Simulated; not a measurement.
# EuMnSbF: geometry relaxation (part 1 of 3)

The run: geometry relaxation of EuMnSbF (P4/nmm, 8 atoms in the cell). Method and program: DFT PBEsol+U, scalar-relativistic, plane waves, PAW, Ueff = 6 eV on Eu f; Ueff = 3.9 eV on Mn d, spin-polarised.

The structure derives from an entry of the Crystallography Open Database. Figures and captions count atoms from 1; the log counts them from 0 in places.

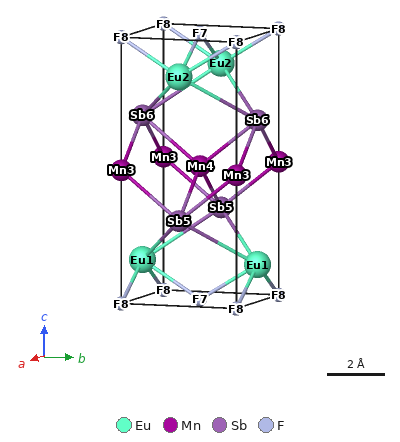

The structure as given in the input (ball-and-stick view of the cell of the calculation, seen slightly off an axis; atoms are numbered from 1 in the order of the input). An atom can appear more than once, as a periodic image.

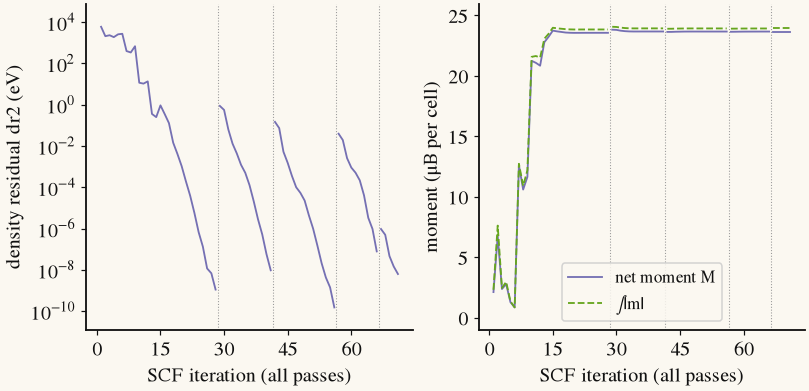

Convergence of the self-consistent field: density residual dr2 and magnetic moment against the SCF iteration. The dotted lines part the SCF passes of the relaxation: geometry steps, rejected trials and re-solves on a re-selected basis. The 5 passes take 5 to 28 iterations each, 71 in all. The net moment goes from 2.1 to 23.7 μB per cell, with excursions between 0.9 and 23.8 on the way.

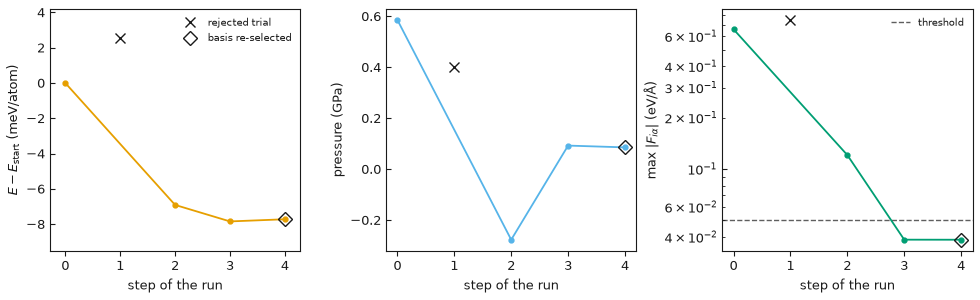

Progress of the relaxation, step by step (the first geometry is step 0 here and step 1 in the log).

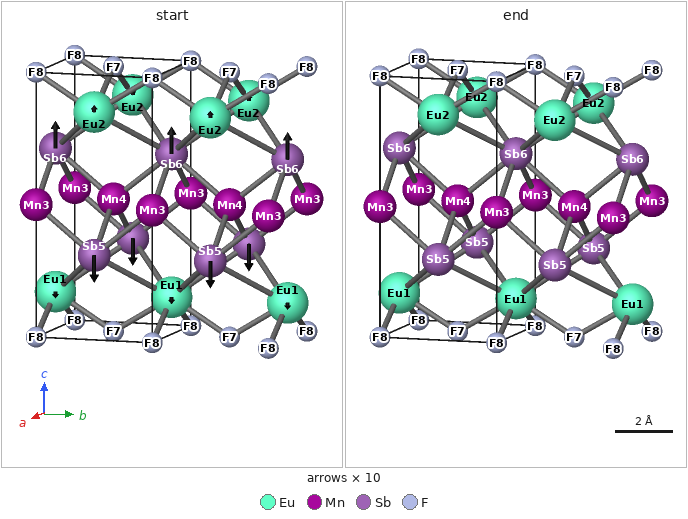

Before (left) and after (right) the relaxation, at one scale (ball-and-stick view of the cell of the calculation, repeated 1 × 2 × 1, seen slightly off an axis). The black arrows give the displacements (without the part carried along by the change of the cell), magnified 10 times. The largest moves relative to the cell, 0.099 Å, are those of Sb5 and Sb6. Largest moves by element: Sb 0.099 Å, Eu 0.025 Å. Mn and F stay in place. The drawn cell changes as follows: a = b 4.326 → 4.345 Å (+0.4 %), c 9.467 → 9.337 Å (−1.4 %); the volume changes by −0.5 %. Among the contacts that change: Eu1–Sb6 4.341 → 4.158 Å, Mn3–Sb5 2.759 → 2.814 Å, Eu1–Sb5 3.499 → 3.465 Å, Eu1–F7 2.535 → 2.521 Å. Among the angles that change: Sb5–Mn3–Sb5 103.2° → 101.1°. The space group stays P4/nmm (No. 129). After 3 geometry steps the energy has fallen by 7.8 meV per atom. The largest force component goes from 0.66 to 0.039 eV/Å. Pressure: 0.59 GPa at the start and 0.09 GPa at the end. The line search rejected the trial step at point 1 (counted from 0) and went back. A last SCF at the same geometry on a re-selected plane-wave basis shifts the energy by +0.1 meV per atom. (Atoms are counted from 1 in the order of the input.)

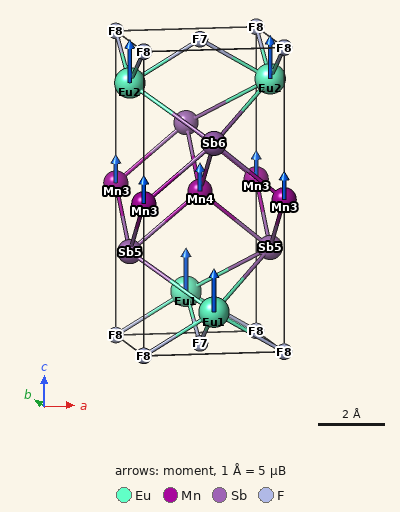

Magnetic moments of the sites as blue arrows (ball-and-stick view of the cell of the calculation, seen slightly off an axis; atoms are numbered from 1 in the order of the input); small moments hardly show. The run is collinear, so the axis drawn is arbitrary. Site moments: Eu1, Eu2 (6.76 μB); Mn3, Mn4 (4.46 μB). They are counted near the atoms and needn't add up to the moment of the cell.

These pictures come from the run below.

Input file
```yaml
crystal:
  lattice:
    - [4.32635546, 0.0, 0.0]
    - [0.0, 4.32635546, 0.0]
    - [0.0, 0.0, 9.46691692]
  atoms:
    - { symbol: Eu, position: [0.5, 0.0, 0.13954], spin: 7.44 }
    - { symbol: Eu, position: [0.0, 0.5, 0.86046], spin: 7.44 }
    - { symbol: Mn, position: [0.0, 0.0, 0.5], spin: 4.84 }
    - { symbol: Mn, position: [0.5, 0.5, 0.5], spin: 4.84 }
    - { symbol: Sb, position: [0.0, 0.5, 0.31903] }
    - { symbol: Sb, position: [0.5, 0.0, 0.68097] }
    - { symbol: F, position: [0.5, 0.5, 0.0] }
    - { symbol: F, position: [0.0, 0.0, 0.0] }
basis:
  ecutwfc: 420
kpoints:
  mp_grid: { grid: [6, 6, 2] }
hamiltonian:
  xc: pbesol
  hubbard:
    sites:
      - { species: Eu, l: f, u_eff: 6.0 }
      - { species: Mn, l: d, u_eff: 3.9 }
scf:
  occupations: { method: gaussian, width: 0.1 }
output:
  forces: true
  stress: true
  eigenvalues: true
  populations: true
  hubbard: { sites: [{ species: Eu, l: f }] }
magnetization:
  spin_polarized: true
relax:
  adjacent_minimum: "off"
  f_tol: 0.05
  max_steps: 80
  cell: { stress_tol: 0.5 }
```

Launched with:
```bash
dft run input.yaml --threads 8 --pin off --max-ram 14336MiB --backend cpu --events-out ev --progress --plain --runs-dir out
```

Log
```
Eu: projections on atomic orbitals take those of the free atom [Kr 4d10] 4f7 5s2 5p6 5d0 6s2, of charge +0.00 (hamiltonian.pseudopotentials.projection_atoms); the dataset's partial waves leave at most 1.0e-3 of an orbital's norm unspanned inside its sphere
Mn: projections on atomic orbitals take those of the free atom [Ne] 3s2 3p6 3d5 4s2, of charge +0.00 (hamiltonian.pseudopotentials.projection_atoms); the dataset's partial waves leave at most 9.0e-7 of an orbital's norm unspanned inside its sphere
Sb: projections on atomic orbitals take those of the free atom [Kr] 4d10 5s2 5p3, of charge +0.00 (hamiltonian.pseudopotentials.projection_atoms); the dataset's partial waves leave at most 3.6e-6 of an orbital's norm unspanned inside its sphere
F: projections on atomic orbitals take those of the free atom [He] 2s2 2p5, of charge +0.00 (hamiltonian.pseudopotentials.projection_atoms); the dataset's partial waves leave at most 1.6e-8 of an orbital's norm unspanned inside its sphere
Engine: dft, aarch64-unknown-linux-gnu
Pseudopotentials: kind: paw
Pseudopotential: Eu, paw, valence charge 17, recommended cutoff 420 eV (normal), Eu.paw
Pseudopotential: Mn, paw, valence charge 15, recommended cutoff 420 eV (normal), Mn.paw
Pseudopotential: Sb, paw, valence charge 15, recommended cutoff 420 eV (normal), Sb.paw
Pseudopotential: F, paw, valence charge 7, recommended cutoff 420 eV (normal), F.paw
Functional definition: PBEsol
  exchange = pbesol_x
  correlation = pbesol_c
Crystal: 8 atoms, lattice volume = 177.196 Å³
Basis set: ecut = 420 eV, 3463 PW (Γ), exchange–correlation on 60×60×128 points (8 copies of the dense FFT grid, shifted against one another)
Bands: 80, of which v1, the nominal top of the filled ones, is band 54 counted from 1 (53 counted from 0)
Symmetry: 16 space group operations
Space group: P4/nmm (ITA 129), of the structure as read, at distance tolerance 5.6e-5 Å
Magnetic group: BNS 129.411 (UNI 1071), of the structure as read, at distance tolerance 5.6e-5 Å
k-points: 20 of 72
Non-local potential: Eu, projectors of the file, l = 0: 3, l = 1: 2, l = 2: 2, l = 3: 3
Non-local potential: Mn, projectors of the file, l = 0: 3, l = 1: 2, l = 2: 3, l = 3: 1
Non-local potential: Sb, projectors of the file, l = 0: 2, l = 1: 2, l = 2: 2, l = 3: 2
Non-local potential: F, projectors of the file, l = 0: 2, l = 1: 2, l = 2: 1
PAW form: soft (Blöchl's): semilocal exchange-correlation on the pseudo side does not see the compensation charge
PAW frozen core: Eu, regenerated for the run's functional, and the local potential with it (the file was generated under x = pbe(κ = 0.804, μ = 0.2195149727645171), c = pbe(β = 0.06672455060314922))
PAW frozen core: Mn, regenerated for the run's functional, and the local potential with it (the file was generated under x = pbe(κ = 0.804, μ = 0.2195149727645171), c = pbe(β = 0.06672455060314922))
PAW frozen core: Sb, regenerated for the run's functional, and the local potential with it (the file was generated under x = pbe(κ = 0.804, μ = 0.2195149727645171), c = pbe(β = 0.06672455060314922))
PAW frozen core: F, regenerated for the run's functional, and the local potential with it (the file was generated under x = pbe(κ = 0.804, μ = 0.2195149727645171), c = pbe(β = 0.06672455060314922))
PAW one-centre angular grid: Eu, 590 points (default); XC on 64 Gauss nodes
PAW one-centre angular grid: Mn, 590 points (default); XC on 64 Gauss nodes
PAW one-centre angular grid: Sb, 590 points (default); XC on 64 Gauss nodes
PAW one-centre angular grid: F, 110 points (default); XC on 64 Gauss nodes
Initial density: superposition of atomic densities (chi_scale 0.1, normalization cell, long waves kept whole (reshape's long-wave potential 6.94 eV rms))
Starting moments: Σ|m| = 24.56 μB on 4 of 8 sites
Initial wavefunctions: pseudopotential atomic-orbital guess
Functional: x = pbesol(κ = 0.804, μ = 0.12345679012345678), c = pbesol(β = 0.046)
```

The PBEsol+U cell relaxation behind this (8 atoms in its input) took 60 s (wall time) on 8 threads of Arm Neoverse V1, with a peak memory of 1.4 GiB. The host was shared, so the time is rough. The program was a development build.
